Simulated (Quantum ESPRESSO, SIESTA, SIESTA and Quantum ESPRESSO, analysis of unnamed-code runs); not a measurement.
**SiC (F-43m):V_C, a ladder of methods on one cell (SIESTA and Quantum ESPRESSO)**

Question: at which Fermi levels does V_C in SiC (F-43m) change its charge, and how much of the answer depends on the basis and the program? The model is a cell of 54 host atoms with 1 C taken out.

Program: SIESTA and Quantum ESPRESSO. Level of theory: SIESTA numerical-orbital DFT, PBEsol, DZP basis, PseudoDojo 0.4.1 potentials converted to PSML; charged supercells in a uniform background, point-charge correction with alignment at far sites. Results are calculated unless marked as measured.

The experiments to compare with:

For SiC, cubic 3C zincblende (literature value), “Insight into the structural, elastic and electronic properties of a new orthorhombic 6O-SiC polytype” (2020, pmc:7200658) quotes earlier work: band gap (indirect gap) 2.4 eV [literature value; measurement temperature and method not stated].

## (1) The structure

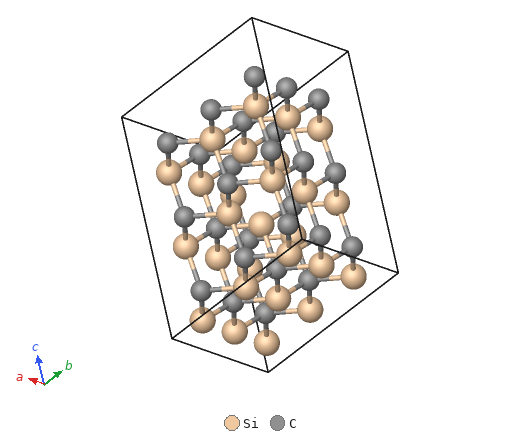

The cell as given, slightly off an axis (silicon light orange, carbon grey).

The cell holds 53 atoms: 27 Si and 26 C. Its edges and angles: a = 9.283 Å, b = 9.283 Å, c = 9.283 Å, α = 60.0°, β = 60.0°, γ = 60.0°. It derives from SiC (space group F-43m). Nearest the centre at fractional (0.417, 0.417, 0.417): Si27 at 1.89 Å, Si28 at 1.89 Å, Si32 at 1.89 Å, Si44 at 1.89 Å, C12 at 3.09 Å, C16 at 3.09 Å, C39 at 3.09 Å, C24 at 3.09 Å.

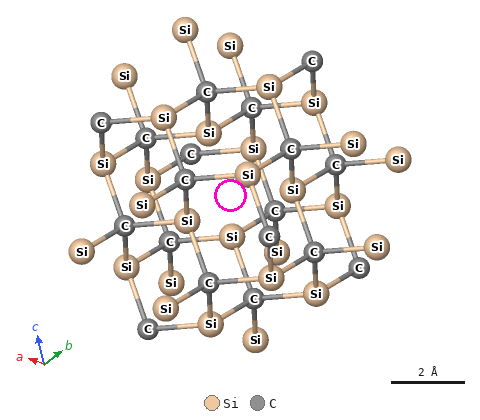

The atoms within 5 Å of the centre. A ring marks the centre wherever it is empty.

Coordinates:

```xyz
53
Lattice="0.0000 6.5644 6.5644 6.5644 0.0000 6.5644 6.5644 6.5644 0.0000" Properties=species:S:1:pos:R:3 pbc="T T T"
Si    0.0000    0.0000    0.0000
C     1.0941    1.0941    1.0941
Si    2.1882    2.1882    0.0000
C     3.2822    3.2822    1.0941
Si    4.3763    4.3763    0.0000
C     5.4703    5.4703    1.0941
Si    2.1882    0.0000    2.1882
C     3.2822    1.0941    3.2822
Si    4.3763    2.1882    2.1882
C     5.4703    3.2822    3.2822
Si    6.5644    4.3763    2.1882
C     7.6585    5.4703    3.2822
Si    4.3763    0.0000    4.3763
C     5.4703    1.0941    5.4703
Si    6.5644    2.1882    4.3763
C     7.6585    3.2822    5.4703
Si    8.7526    4.3763    4.3763
C     9.8466    5.4703    5.4703
Si    0.0000    2.1882    2.1882
C     1.0941    3.2822    3.2822
Si    2.1882    4.3763    2.1882
C     3.2822    5.4703    3.2822
Si    4.3763    6.5644    2.1882
C     5.4703    7.6585    3.2822
Si    2.1882    2.1882    4.3763
C     3.2822    3.2822    5.4703
Si    4.3763    4.3763    4.3763
Si    6.5644    6.5644    4.3763
C     7.6585    7.6585    5.4703
Si    4.3763    2.1882    6.5644
C     5.4703    3.2822    7.6585
Si    6.5644    4.3763    6.5644
C     7.6585    5.4703    7.6585
Si    8.7526    6.5644    6.5644
C     9.8466    7.6585    7.6585
Si    0.0000    4.3763    4.3763
C     1.0941    5.4703    5.4703
Si    2.1882    6.5644    4.3763
C     3.2822    7.6585    5.4703
Si    4.3763    8.7526    4.3763
C     5.4703    9.8466    5.4703
Si    2.1882    4.3763    6.5644
C     3.2822    5.4703    7.6585
Si    4.3763    6.5644    6.5644
C     5.4703    7.6585    7.6585
Si    6.5644    8.7526    6.5644
C     7.6585    9.8466    7.6585
Si    4.3763    4.3763    8.7526
C     5.4703    5.4703    9.8466
Si    6.5644    6.5644    8.7526
C     7.6585    7.6585    9.8466
Si    8.7526    8.7526    8.7526
C     9.8466    9.8466    9.8466
```

The host's dielectric constants go in as inputs: 7.10 for the electrons alone, 10.43 with the ions, from a response run on this crystal (DFPT, PBEsol, Quantum ESPRESSO) at that run's own cell.

The cell's shortest repeat is 9.3 Å.

The primitive cell was relaxed at this level beforehand, to 20.95 Å³.

The defect-free supercell was relaxed beforehand, from displaced atoms: they ended at most 0.01 Å from the sites they started about, so the symmetric structure holds.

## (2) Band edges

Levels are counted from the valence top, which comes from the unit cell, dense mesh; the energy of the host comes from the defect-free supercell at the defects' own k-points, so that the host's part of the sampling error cancels.

The input, host.fdf:

```
SystemName                      SiC
SystemLabel                     host
NumberOfSpecies                 2
NumberOfAtoms                   2
%block ChemicalSpeciesLabel
  1   14 Si
  2    6 C
%endblock ChemicalSpeciesLabel
LatticeConstant                 1.0 Ang
%block LatticeVectors
     0.000001000     2.188136000     2.188136000
     2.188136000     0.000001000     2.188136000
     2.188136000     2.188136000     0.000001000
%endblock LatticeVectors
AtomicCoordinatesFormat         Fractional
%block AtomicCoordinatesAndAtomicSpecies
     0.000003199     0.000003199     0.000003199  1
     0.249996972     0.249996972     0.249996972  2
%endblock AtomicCoordinatesAndAtomicSpecies
%block kgrid.MonkhorstPack
   12   0   0  0.00
    0  12   0  0.00
    0   0  12  0.00
%endblock kgrid.MonkhorstPack
XC.Functional                   GGA
XC.Authors                      PBEsol
PAO.BasisSize                   DZP
PAO.EnergyShift                 0.005 Ry
Mesh.Cutoff                     300 Ry
OccupationFunction              FD
ElectronicTemperature           0.01 eV
MaxSCFIterations                150
SCF.MustConverge                true
SCF.Mixer.Method                Pulay
SCF.Mixer.Weight                0.2
SCF.Mixer.History               10
SCF.DM.Tolerance                1.0e-4
SCF.H.Tolerance                 1.0e-3 eV
WriteForces                     true
Charge.Mulliken                 end
```

On the command line:

```console
$ OMP_NUM_THREADS=1 siesta host.fdf > host.out
```

Log:

```text
Version         : 5.4.2

                           ***********************
                           *  WELCOME TO SIESTA  *
                           ***********************

[...]
reinit: Reading from file host.fdf

reinit: -----------------------------------------------------------------------
reinit: System Name: SiC
reinit: -----------------------------------------------------------------------
reinit: System Label: host
reinit: -----------------------------------------------------------------------

initatom: Reading input for the pseudopotentials and atomic orbitals ----------
Species number:   1 Atomic number:   14 Label: Si
Species number:   2 Atomic number:    6 Label: C

[... pseudopotential checks and orbital generation ...]

prinput: Basis input

PAO.BasisType split

%block ChemicalSpeciesLabel
    1   14 Si                      # Species index, atomic number, species label
    2    6 C                       # Species index, atomic number, species label
%endblock ChemicalSpeciesLabel

%block PAO.Basis                 # Define Basis set
# WARNING: This information might be incomplete!
[...]
(Free)E + p*V (eV/cell)     -278.7432
Target enthalpy (eV/cell)     -278.7457
[...]
siesta: Final energy (eV):
siesta:  Band Struct. =    -101.151306
siesta:       Kinetic =     156.951378
siesta:       Hartree =      31.268314
siesta:         Exch. =     -90.540145
siesta:         Corr. =     -11.300426
siesta:   Exch.-corr. =    -101.840571
siesta:  Ion-electron =    -210.155603
siesta:       Ion-ion =    -154.969201
siesta:         Total =    -278.745682
siesta:         Fermi =      -6.333765
[...]
siesta: Stress tensor (static) (eV/Ang**3):
siesta:    -0.000116   -0.000014   -0.000014
siesta:    -0.000014   -0.000116   -0.000014
siesta:    -0.000014   -0.000014   -0.000116
[...]
siesta: Cell volume =         20.953310 Ang**3
[...]
siesta: Pressure (static):
siesta:                Solid            Molecule  Units
siesta:           0.00000127          0.00000094  Ry/Bohr**3
siesta:           0.00011615          0.00008588  eV/Ang**3
siesta:           0.18609308          0.13758814  kBar
[...]
mulliken: Qtot =        8.000

Mulliken Atomic Populations:
Atom #   charge [q] valence [e]  Species
     1    -0.114310    4.114310  Si
     2     0.114310    3.885690  C
 Total     0.000000

Job completed
```

Run time: 26 s. Hardware: 1 MPI rank of Arm Neoverse V1, shared host; peak memory 0.2 GiB.

The gap at this level is 1.23 eV.

Test of the sampling: at one point at (¼, ¼, ¼) the host's energy lies 128 meV an atom above its value on the primitive cell's dense mesh, too far, so all defect runs take a 2×2×2 mesh.

(Part 1 of 4 ends here.)

[Logs are printed without paths, hosts, clocks, repeated set-up lines and the standing remarks that a program may print on its own settings, such as how far it seeks lower states.]

[Hosts, paths, dates, database ids (printed as entryN), source tags and the programs' standing remarks are cut or masked in the printed files.]

[For some hosts the program warned that the k-mesh of the response run may be too coarse for force constants and the static dielectric constant; such warnings are not shown here.]

[Charge tables in the logs are Mulliken or Hirshfeld populations, whose sizes and signs can differ; where basis functions stand at a vacancy, SIESTA counts their charge against the missing atom's valence.]

[In relaxation paths of CP2K, step 0 can be the structure after the first move, since the trajectory file begins there, and the last row can be the final structure solved once more.]

[This study's Quantum ESPRESSO runs used version 7.5.]
